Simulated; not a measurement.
# How CaO expands on heating

Lime (CaO, space group Fm3̄m, No. 225), with a = 4.708 Å. Computed with LDA phonons in the quasi-harmonic approximation.

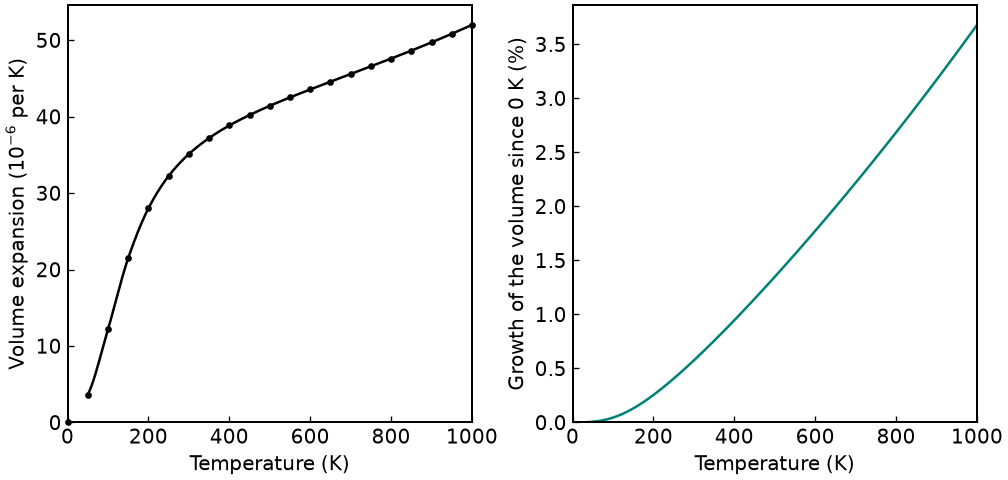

At 300 K the volume grows by 35.1 × 10⁻⁶ per kelvin, which is 11.7 × 10⁻⁶ for a length. From 0 to 1000 K the volume grows by 3.68 % in all. The quasi-harmonic approximation behind this lets the phonons depend on the volume and on nothing else, which fails near melting.

Wall times in the study that this comes from, which may hold more runs than are used here (unnamed code, LDA, CaO, 2 atoms), all on 4 threads of Arm Neoverse V2, shared host:

| run | k-mesh | cutoff | q-mesh | runs | wall time |
| --- | --- | --- | --- | --- | --- |
| SCF | 6×6×6 | 420 eV | – | 1 | 0.75 s |
| cell relaxation | 8×8×8 | 420 eV | – | 2 | 0.72 to 1.7 s each |
| DFPT phonons and thermal expansion | 8×8×8 | 487.2 eV | 2×2×2 | 1 | 42 s |
